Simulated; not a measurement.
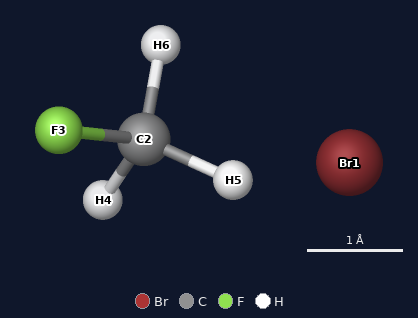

Fig. 1: The structure as given in the input (ball-and-stick view, seen at a tilt; atoms are numbered from 1 in the order of the input). Bond lengths as drawn: C–F 1.40 Å and C–H 1.09 Å.

**CH$_{3}$BrF (charge −1): molecular dynamics**

- system: CH$_{3}$BrF, charge −1, SMILES [Br-].CF
- method: RKS PBE0-D4/def2-SVPD

Figures and captions count atoms from 1; the log counts them from 0 in places.

**Output**
```
Functional definition: PBE0
  name "PBE0"
  cite "Adamo & Barone, J. Chem. Phys. 110, 6158 (1999) doi:10.1063/1.478522"
  cite "Perdew, Burke & Ernzerhof, Phys. Rev. Lett. 77, 3865 (1996) doi:10.1103/PhysRevLett.77.3865"
  parent pbe
  parameter a = 0.25
  parameter kappa = 0.804
  parameter beta = 0.06672455060314922
  exchange = (1 - a)*pbe_x(kappa = kappa, mu = beta*pi^2/3) + a*exact_x
  correlation = pbe_c(beta = beta)
1122 factors; integrals over basis functions are off by at most 1.5e-4 eV
mean field evaluation 1: about -73826.5911 eV, gradient 3.0e1 eV
mean field evaluation 2: about -73825.7976 eV, gradient 4.0e1 eV
mean field evaluation 4: about -73828.3750 eV, gradient 7.3e-1 eV
mean field evaluation 8: about -73828.3838 eV, gradient 8.9e-3 eV
mean field -73828.38381096 eV, -2713.1430623768 hartree, gradient 1.9e-5 eV, S^2 0.000000; 0 other end points of the search recorded, 0 dependent functions left out
the calculation of the forces begins
reference -73828.38384411 eV, -2713.1430635953 hartree; 27, 27 occupied and 81, 81 virtual orbitals, 1122 factors
md step     0: t =     0.00 fs  T =  1000.0 K  F+E_penalty+E_count = -73828.43933463 eV  E_kin = 0.517040 eV  conserved = -73827.92229463 eV  (24 SCF iters)
these checks for a lower state are left out or cut short: starts, cluster_reference, orbital_swaps, neighbouring_geometries, increment
1122 factors; integrals over basis functions are off by at most 1.8e-4 eV
mean field evaluation 16: about -73828.3572 eV, gradient 1.7e-2 eV
mean field -73828.36515667 eV, -2713.1423768444 hartree, gradient 1.3e-5 eV, S^2 0.000000; 0 other end points of the search recorded, 0 dependent functions left out
the calculation of the forces begins
reference -73828.36518975 eV, -2713.1423780599 hartree; 27, 27 occupied and 81, 81 virtual orbitals, 1122 factors
md step     1: t =     0.75 fs  T =   965.9 K  F+E_penalty+E_count = -73828.42081888 eV  E_kin = 0.499384 eV  conserved = -73827.92143504 eV  (28 SCF iters, 3 dispersion substeps)
[... from here on the SCF iterations and repeated set-up lines of each step are left out, up to the last step ...]
md step     2: t =     1.50 fs  T =   868.7 K  F+E_penalty+E_count = -73828.36935643 eV  E_kin = 0.449168 eV  conserved = -73827.92019148 eV  (28 SCF iters, 3 dispersion substeps)
md step     3: t =     2.25 fs  T =   742.8 K  F+E_penalty+E_count = -73828.30328880 eV  E_kin = 0.384050 eV  conserved = -73827.91924956 eV  (28 SCF iters, 3 dispersion substeps)
md step     4: t =     3.00 fs  T =   616.7 K  F+E_penalty+E_count = -73828.23755832 eV  E_kin = 0.318845 eV  conserved = -73827.91874174 eV  (28 SCF iters, 3 dispersion substeps)
md step     5: t =     3.75 fs  T =   506.8 K  F+E_penalty+E_count = -73828.18058452 eV  E_kin = 0.262031 eV  conserved = -73827.91860796 eV  (28 SCF iters, 3 dispersion substeps)
md step     6: t =     4.50 fs  T =   417.6 K  F+E_penalty+E_count = -73828.13462930 eV  E_kin = 0.215895 eV  conserved = -73827.91882350 eV  (28 SCF iters, 3 dispersion substeps)
md step     7: t =     5.25 fs  T =   342.9 K  F+E_penalty+E_count = -73828.09644764 eV  E_kin = 0.177313 eV  conserved = -73827.91926563 eV  (28 SCF iters, 3 dispersion substeps)
md step     8: t =     6.00 fs  T =   271.7 K  F+E_penalty+E_count = -73828.05979227 eV  E_kin = 0.140456 eV  conserved = -73827.91951219 eV  (28 SCF iters, 3 dispersion substeps)
md step     9: t =     6.75 fs  T =   199.8 K  F+E_penalty+E_count = -73828.02209792 eV  E_kin = 0.103292 eV  conserved = -73827.91902670 eV  (28 SCF iters, 3 dispersion substeps)
md step    10: t =     7.50 fs  T =   143.5 K  F+E_penalty+E_count = -73827.99184230 eV  E_kin = 0.074175 eV  conserved = -73827.91792877 eV  (28 SCF iters, 3 dispersion substeps)
md step    11: t =     8.25 fs  T =   132.6 K  F+E_penalty+E_count = -73827.98564863 eV  E_kin = 0.068570 eV  conserved = -73827.91737885 eV  (28 SCF iters, 3 dispersion substeps)
md step    12: t =     9.00 fs  T =   181.0 K  F+E_penalty+E_count = -73828.01144794 eV  E_kin = 0.093606 eV  conserved = -73827.91819531 eV  (28 SCF iters, 3 dispersion substeps)
md step    13: t =     9.75 fs  T =   267.7 K  F+E_penalty+E_count = -73828.05742327 eV  E_kin = 0.138395 eV  conserved = -73827.91946929 eV  (28 SCF iters, 3 dispersion substeps)
md step    14: t =    10.50 fs  T =   358.4 K  F+E_penalty+E_count = -73828.10459642 eV  E_kin = 0.185288 eV  conserved = -73827.91988308 eV  (28 SCF iters, 3 dispersion substeps)
md step    15: t =    11.25 fs  T =   438.6 K  F+E_penalty+E_count = -73828.14551077 eV  E_kin = 0.226793 eV  conserved = -73827.91947801 eV  (28 SCF iters, 3 dispersion substeps)
md step    16: t =    12.00 fs  T =   515.6 K  F+E_penalty+E_count = -73828.18476505 eV  E_kin = 0.266610 eV  conserved = -73827.91915403 eV  (28 SCF iters, 3 dispersion substeps)
md step    17: t =    12.75 fs  T =   597.3 K  F+E_penalty+E_count = -73828.22685272 eV  E_kin = 0.308808 eV  conserved = -73827.91933738 eV  (25 SCF iters, 3 dispersion substeps)
md step    18: t =    13.50 fs  T =   679.7 K  F+E_penalty+E_count = -73828.26956909 eV  E_kin = 0.351438 eV  conserved = -73827.91977495 eV  (29 SCF iters, 3 dispersion substeps)
md step    19: t =    14.25 fs  T =   751.9 K  F+E_penalty+E_count = -73828.30689686 eV  E_kin = 0.388786 eV  conserved = -73827.92016375 eV  (29 SCF iters, 3 dispersion substeps)
md step    20: t =    15.00 fs  T =   803.2 K  F+E_penalty+E_count = -73828.33322607 eV  E_kin = 0.415262 eV  conserved = -73827.92047221 eV  (29 SCF iters, 3 dispersion substeps)
md step    21: t =    15.75 fs  T =   824.8 K  F+E_penalty+E_count = -73828.34419565 eV  E_kin = 0.426477 eV  conserved = -73827.92071267 eV  (28 SCF iters, 3 dispersion substeps)
md step    22: t =    16.50 fs  T =   811.9 K  F+E_penalty+E_count = -73828.33695177 eV  E_kin = 0.419764 eV  conserved = -73827.92068075 eV  (28 SCF iters, 3 dispersion substeps)
md step    23: t =    17.25 fs  T =   767.7 K  F+E_penalty+E_count = -73828.31312794 eV  E_kin = 0.396956 eV  conserved = -73827.92015489 eV  (28 SCF iters, 3 dispersion substeps)
md step    24: t =    18.00 fs  T =   708.5 K  F+E_penalty+E_count = -73828.28133943 eV  E_kin = 0.366301 eV  conserved = -73827.91948988 eV  (28 SCF iters, 3 dispersion substeps)
md step    25: t =    18.75 fs  T =   651.2 K  F+E_penalty+E_count = -73828.25135060 eV  E_kin = 0.336684 eV  conserved = -73827.91956221 eV  (28 SCF iters, 3 dispersion substeps)
md step    26: t =    19.50 fs  T =   593.6 K  F+E_penalty+E_count = -73828.22204849 eV  E_kin = 0.306917 eV  conserved = -73827.92044661 eV  (28 SCF iters, 3 dispersion substeps)
md step    27: t =    20.25 fs  T =   514.9 K  F+E_penalty+E_count = -73828.18134286 eV  E_kin = 0.266207 eV  conserved = -73827.92083752 eV  (28 SCF iters, 3 dispersion substeps)
md step    28: t =    21.00 fs  T =   408.0 K  F+E_penalty+E_count = -73828.12464085 eV  E_kin = 0.210932 eV  conserved = -73827.91974629 eV  (28 SCF iters, 3 dispersion substeps)
md step    29: t =    21.75 fs  T =   303.1 K  F+E_penalty+E_count = -73828.06840962 eV  E_kin = 0.156705 eV  conserved = -73827.91801359 eV  (28 SCF iters, 3 dispersion substeps)
md step    30: t =    22.50 fs  T =   246.3 K  F+E_penalty+E_count = -73828.03812013 eV  E_kin = 0.127355 eV  conserved = -73827.91729485 eV  (28 SCF iters, 3 dispersion substeps)
md step    31: t =    23.25 fs  T =   257.9 K  F+E_penalty+E_count = -73828.04463681 eV  E_kin = 0.133358 eV  conserved = -73827.91802308 eV  (28 SCF iters, 3 dispersion substeps)
md step    32: t =    24.00 fs  T =   319.5 K  F+E_penalty+E_count = -73828.07743650 eV  E_kin = 0.165197 eV  conserved = -73827.91924235 eV  (28 SCF iters, 3 dispersion substeps)
md step    33: t =    24.75 fs  T =   396.7 K  F+E_penalty+E_count = -73828.11783908 eV  E_kin = 0.205129 eV  conserved = -73827.92004795 eV  (28 SCF iters, 3 dispersion substeps)
md step    34: t =    25.50 fs  T =   464.6 K  F+E_penalty+E_count = -73828.15272881 eV  E_kin = 0.240194 eV  conserved = -73827.92029252 eV  (28 SCF iters, 3 dispersion substeps)
md step    35: t =    26.25 fs  T =   514.3 K  F+E_penalty+E_count = -73828.17780770 eV  E_kin = 0.265892 eV  conserved = -73827.92016555 eV  (25 SCF iters, 3 dispersion substeps)
md step    36: t =    27.00 fs  T =   550.0 K  F+E_penalty+E_count = -73828.19530462 eV  E_kin = 0.284370 eV  conserved = -73827.91973535 eV  (28 SCF iters, 3 dispersion substeps)
md step    37: t =    27.75 fs  T =   585.8 K  F+E_penalty+E_count = -73828.21253041 eV  E_kin = 0.302866 eV  conserved = -73827.91906921 eV  (28 SCF iters, 3 dispersion substeps)
md step    38: t =    28.50 fs  T =   640.5 K  F+E_penalty+E_count = -73828.23976796 eV  E_kin = 0.331167 eV  conserved = -73827.91867437 eV  (28 SCF iters, 3 dispersion substeps)
md step    39: t =    29.25 fs  T =   722.5 K  F+E_penalty+E_count = -73828.28205167 eV  E_kin = 0.373567 eV  conserved = -73827.91931678 eV  (28 SCF iters, 3 dispersion substeps)
these checks for a lower state are left out or cut short: starts, cluster_reference, orbital_swaps, neighbouring_geometries, increment
1122 factors; integrals over basis functions are off by at most 1.5e-4 eV
mean field evaluation 320: about -73828.2730 eV, gradient 8.1e-2 eV
mean field -73828.27297882 eV, -2713.1389893710 hartree, gradient 1.2e-5 eV, S^2 0.000000; 0 other end points of the search recorded, 0 dependent functions left out
the calculation of the forces begins
reference -73828.27301142 eV, -2713.1389905688 hartree; 27, 27 occupied and 81, 81 virtual orbitals, 1122 factors
1122 factors; integrals over basis functions are off by at most 1.5e-4 eV
mean field -73828.27297882 eV, -2713.1389893710 hartree, gradient 1.2e-5 eV, S^2 0.000000; 1 other end points of the search recorded, 0 dependent functions left out
the calculation of the forces begins
reference -73828.27301142 eV, -2713.1389905688 hartree; 27, 27 occupied and 81, 81 virtual orbitals, 1122 factors
md step    40: t =    30.00 fs  T =   810.9 K  F+E_penalty+E_count = -73828.32849228 eV  E_kin = 0.419262 eV  conserved = -73827.92093056 eV  (24 SCF iters, 3 dispersion substeps)
```

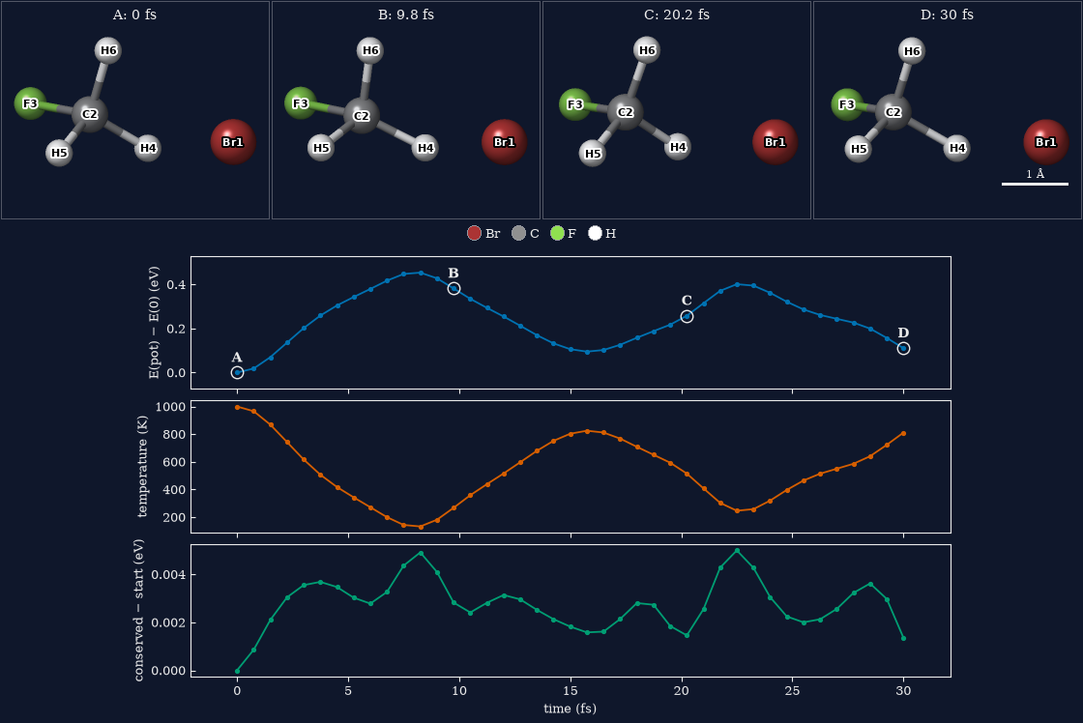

Fig. 2: Frames of the molecular dynamics (ball-and-stick, seen at a tilt) above the curves, on which the letters mark them. The trajectory kept here has 41 frames over 30 fs. The temperature starts at 1000 K, ranges from 133 to 1000 K and averages 566 K over the second half. The potential energy ends 0.111 eV above its first value. The conserved quantity stays within 0.005 eV. After an unweighted best fit of the last frame on the first, the root-mean-square displacement is 0.15 Å.

```
Total energy: -73828.32852487 eV, -2713.1410306507 hartree
Atom 0 at    -0.265941    -0.113911    -2.874590 Å, force    -0.018835    -0.001318    -0.023973 eV/Å
Atom 1 at    -0.094031     0.024565     0.567513 Å, force     0.611441     1.440999    -2.228783 eV/Å
Atom 2 at     0.261592     0.075939     1.878160 Å, force     0.145760     0.024185     0.898777 eV/Å
Atom 3 at     0.748067     0.274511    -0.136608 Å, force    -0.328985    -0.112658     0.820591 eV/Å
Atom 4 at    -0.887071     0.745312     0.297329 Å, force     0.029726    -0.046084     0.475833 eV/Å
Atom 5 at    -0.417188    -0.938689     0.250224 Å, force    -0.439106    -1.305124     0.057555 eV/Å
Dipole moment:     0.011327     0.029286     0.783832 e Å
```

**Trajectory as extended XYZ (Å, eV, eV/Å), 15 of the 41 frames kept, from step=0 to step=40**
```
6
Properties=species:S:1:pos:R:3:forces:R:3 step=0 time_fs=0.0 energy=-73828.43934 temperature=1000.0
Br   -0.2765   -0.1135   -2.8732   -0.0006  -0.0006  -0.0058
C     0.0490    0.0199    0.5095    0.0243   0.0102   0.2527
F     0.1837    0.0808    1.9067   -0.0022  -0.0010  -0.0233
H     1.0003    0.2734    0.0455    0.2286   0.0611  -0.0999
H    -0.7140    0.7276    0.1908   -0.1816   0.1699  -0.0649
H    -0.2426   -0.9882    0.2207   -0.0685  -0.2396  -0.0589
6
Properties=species:S:1:pos:R:3:forces:R:3 step=3 time_fs=2.2 energy=-73828.30329 temperature=742.8
Br   -0.2757   -0.1136   -2.8734    0.0103   0.0072  -0.0038
C     0.0573    0.0297    0.5012   -1.5512  -1.9346   0.0637
F     0.1837    0.0787    1.9189    0.5826   0.1827  -0.9156
H     0.9271    0.2592   -0.1196    0.5475   0.1118   0.6014
H    -0.7444    0.7104    0.2204   -0.1638   0.2371  -0.0568
H    -0.2977   -1.0300    0.2338    0.5747   1.3958   0.3111
6
Properties=species:S:1:pos:R:3:forces:R:3 step=6 time_fs=4.5 energy=-73828.13463 temperature=417.6
Br   -0.2750   -0.1136   -2.8735    0.0212   0.0096   0.0044
C     0.0597    0.0324    0.4931   -1.9040  -1.3608  -0.3303
F     0.1851    0.0771    1.9289    0.9223   0.2679  -1.3927
H     0.8774    0.2498   -0.2545    0.0839   0.0088   1.5212
H    -0.7809    0.7037    0.2475    0.2737   0.0241   0.0193
H    -0.3273   -1.0115    0.2601    0.6029   1.0504   0.1780
6
Properties=species:S:1:pos:R:3:forces:R:3 step=9 time_fs=6.8 energy=-73828.02210 temperature=199.8
Br   -0.2742   -0.1136   -2.8736    0.0249   0.0070   0.0139
C     0.0545    0.0300    0.4839   -1.5726   0.7122   0.1497
F     0.1888    0.0761    1.9354    1.0636   0.2895  -1.5976
H     0.8337    0.2415   -0.3183    0.1175   0.0529   1.7550
H    -0.8052    0.6988    0.2751    0.4719  -0.0049  -0.0323
H    -0.3305   -0.9489    0.2937   -0.1053  -1.0568  -0.2886
6
Properties=species:S:1:pos:R:3:forces:R:3 step=11 time_fs=8.2 energy=-73827.98565 temperature=132.6
Br   -0.2736   -0.1137   -2.8737    0.0214   0.0056   0.0157
C     0.0474    0.0294    0.4780   -1.4391   1.4175   0.9165
F     0.1928    0.0758    1.9374    1.0781   0.2945  -1.6681
H     0.8077    0.2372   -0.3144    0.5438   0.1744   1.3695
H    -0.8094    0.6955    0.2927    0.2862   0.1528  -0.1377
H    -0.3328   -0.9278    0.3100   -0.4904  -2.0447  -0.4959
6
Properties=species:S:1:pos:R:3:forces:R:3 step=14 time_fs=10.5 energy=-73828.10460 temperature=358.4
Br   -0.2728   -0.1137   -2.8738    0.0136   0.0077   0.0129
C     0.0315    0.0324    0.4726   -2.1601  -0.6939   1.9312
F     0.2010    0.0761    1.9369    0.9544   0.2875  -1.7086
H     0.7950    0.2388   -0.2582    1.3415   0.3581   0.3993
H    -0.8067    0.6984    0.3129   -0.2197   0.4502  -0.3094
H    -0.3529   -0.9698    0.3156    0.0704  -0.4097  -0.3254
6
Properties=species:S:1:pos:R:3:forces:R:3 step=17 time_fs=12.8 energy=-73828.22685 temperature=597.3
Br   -0.2720   -0.1137   -2.8739    0.0062   0.0097   0.0067
C     0.0072    0.0328    0.4747   -1.6721  -2.0727   1.7362
F     0.2117    0.0771    1.9320    0.5907   0.2074  -1.5928
H     0.8417    0.2563   -0.1787    0.7347   0.1620   0.3368
H    -0.8128    0.7214    0.3184   -0.2472   0.3221  -0.3656
H    -0.3702   -1.0324    0.3053    0.5877   1.3715  -0.1214
6
Properties=species:S:1:pos:R:3:forces:R:3 step=20 time_fs=15.0 energy=-73828.33323 temperature=803.2
Br   -0.2712   -0.1137   -2.8740   -0.0066   0.0037   0.0016
C    -0.0235    0.0257    0.4836    0.2837  -0.6930   0.9336
F     0.2238    0.0786    1.9231    0.0505   0.0456  -1.1989
H     0.9198    0.2807   -0.0815   -0.9481  -0.2713   0.6131
H    -0.8287    0.7583    0.3069    0.2586  -0.2617  -0.2455
H    -0.3618   -1.0358    0.2884    0.3619   1.1767  -0.1039
6
Properties=species:S:1:pos:R:3:forces:R:3 step=23 time_fs=17.2 energy=-73828.31313 temperature=767.7
Br   -0.2703   -0.1138   -2.8741   -0.0203  -0.0046   0.0041
C    -0.0532    0.0162    0.4966    1.9775   1.8989   0.8777
F     0.2362    0.0802    1.9112   -0.5319  -0.1603  -0.4907
H     0.9564    0.2932    0.0420   -1.5493  -0.4000   0.0034
H    -0.8333    0.7835    0.2838    0.4601  -0.6050  -0.0550
H    -0.3378   -0.9890    0.2655   -0.3362  -0.7289  -0.3395
6
Properties=species:S:1:pos:R:3:forces:R:3 step=26 time_fs=19.5 energy=-73828.22205 temperature=593.6
Br   -0.2695   -0.1138   -2.8742   -0.0263  -0.0062   0.0078
C    -0.0754    0.0135    0.5133    1.9828   1.9259   0.9654
F     0.2471    0.0814    1.8980   -1.0433  -0.3309   0.5311
H     0.9245    0.2882    0.1636   -0.3764  -0.0522  -1.2715
H    -0.8182    0.7820    0.2576    0.0029  -0.2714   0.0556
H    -0.3281   -0.9723    0.2269   -0.5398  -1.2652  -0.2884
6
Properties=species:S:1:pos:R:3:forces:R:3 step=29 time_fs=21.8 energy=-73828.06841 temperature=303.1
Br   -0.2687   -0.1138   -2.8742   -0.0283  -0.0037   0.0027
C    -0.0900    0.0177    0.5337    0.7932  -0.8348   0.1561
F     0.2555    0.0818    1.8861   -1.3291  -0.3889   1.5309
H     0.8770    0.2811    0.2243    1.2612   0.3735  -2.2819
H    -0.8036    0.7683    0.2338   -0.6151   0.3019   0.1092
H    -0.3418   -1.0071    0.1774   -0.0820   0.5520   0.4829
6
Properties=species:S:1:pos:R:3:forces:R:3 step=31 time_fs=23.2 energy=-73828.04464 temperature=257.9
Br   -0.2682   -0.1138   -2.8743   -0.0308  -0.0035  -0.0043
C    -0.0976    0.0195    0.5478    1.0972  -1.3482  -0.9231
F     0.2592    0.0816    1.8802   -1.3158  -0.3721   1.8569
H     0.8730    0.2848    0.2070    0.7559   0.2176  -2.0592
H    -0.8083    0.7653    0.2208   -0.6126   0.2998   0.2668
H    -0.3549   -1.0220    0.1547    0.1061   1.2065   0.8629
6
Properties=species:S:1:pos:R:3:forces:R:3 step=34 time_fs=25.5 energy=-73828.15273 temperature=464.6
Br   -0.2674   -0.1138   -2.8744   -0.0345  -0.0063  -0.0154
C    -0.1047    0.0182    0.5652    2.1512   0.1057  -2.6483
F     0.2621    0.0803    1.8753   -0.9984  -0.3006   1.7825
H     0.8868    0.2963    0.1050   -1.1238  -0.2981  -0.6325
H    -0.8369    0.7701    0.2140   -0.0399  -0.1957   0.6506
H    -0.3704   -0.9980    0.1555    0.0454   0.6950   0.8631
6
Properties=species:S:1:pos:R:3:forces:R:3 step=37 time_fs=27.8 energy=-73828.21253 temperature=585.8
Br   -0.2667   -0.1139   -2.8745   -0.0305  -0.0070  -0.0229
C    -0.1034    0.0175    0.5724    2.1083   2.1001  -3.0274
F     0.2625    0.0784    1.8750   -0.4750  -0.1790   1.3955
H     0.8521    0.2949   -0.0289   -1.5513  -0.4253   0.6273
H    -0.8686    0.7667    0.2378    0.3242  -0.4147   0.7697
H    -0.3853   -0.9453    0.1957   -0.3757  -1.0741   0.2578
6
Properties=species:S:1:pos:R:3:forces:R:3 step=40 time_fs=30.0 energy=-73828.32849 temperature=810.9
Br   -0.2659   -0.1139   -2.8746   -0.0188  -0.0013  -0.0240
C    -0.0940    0.0246    0.5675    0.6114   1.4410  -2.2288
F     0.2616    0.0759    1.8782    0.1458   0.0242   0.8988
H     0.7481    0.2745   -0.1366   -0.3290  -0.1127   0.8206
H    -0.8871    0.7453    0.2973    0.0297  -0.0461   0.4758
H    -0.4172   -0.9387    0.2502   -0.4391  -1.3051   0.0576
```

This output came from the following input.

**Input file**
```yaml
crystal:
  periodic: [false, false, false]
  atoms:
    - {symbol: Br, position_ang: [-0.276504, -0.113509, -2.873230]}
    - {symbol: C, position_ang: [0.049023, 0.019893, 0.509525]}
    - {symbol: F, position_ang: [0.183749, 0.080829, 1.906654]}
    - {symbol: H, position_ang: [1.000348, 0.273423, 0.045456]}
    - {symbol: H, position_ang: [-0.714021, 0.727595, 0.190849]}
    - {symbol: H, position_ang: [-0.242595, -0.988231, 0.220746]}
basis:
  gaussian: {orbitals: def2-SVPD}
total_charge: -1
hamiltonian: {xc: pbe0, dispersion: d4}
md: {n_steps: 40, timestep: 0.75, temperature: 1000, ensemble: nvt_nose_hoover, seed: 698, initial_velocities: maxwell_boltzmann}
```

Run as:
```bash
dft run in.yaml --threads 4 --pin off --events-out ev --progress --plain --max-ram 9574MiB
```

**Key numbers**

| quantity | value |
| --- | --- |
| outcome | finished |
| mean temperature over the second half | 566 K |
| trajectory | 40 steps, 30 fs |
| ensemble | nvt_nose_hoover |
| temperature in the input | 1000 K |
| time step | 0.75 fs |
| potential energy (last step) | −73828.3285 eV |
| mean-field energy (last step) | −73828.2730 eV |
| dispersion energy (last step) | −0.0555 eV |
| SCF solution under orbital rotations (last step) | stable |
| largest force (length of the vector) (last step) | 2.724 eV/Å |
| hardware | 4 threads of Arm Neoverse V1, 23 GiB of memory available, shared host |
| wall time | 69 s (CPU time 3.5 min) |
| peak memory | 0.4 GiB |

**Notes**

So short a trajectory is not equilibrated. The mean temperature stays far from the 1000 K of the thermostat over the second half: the run isn't equilibrated.
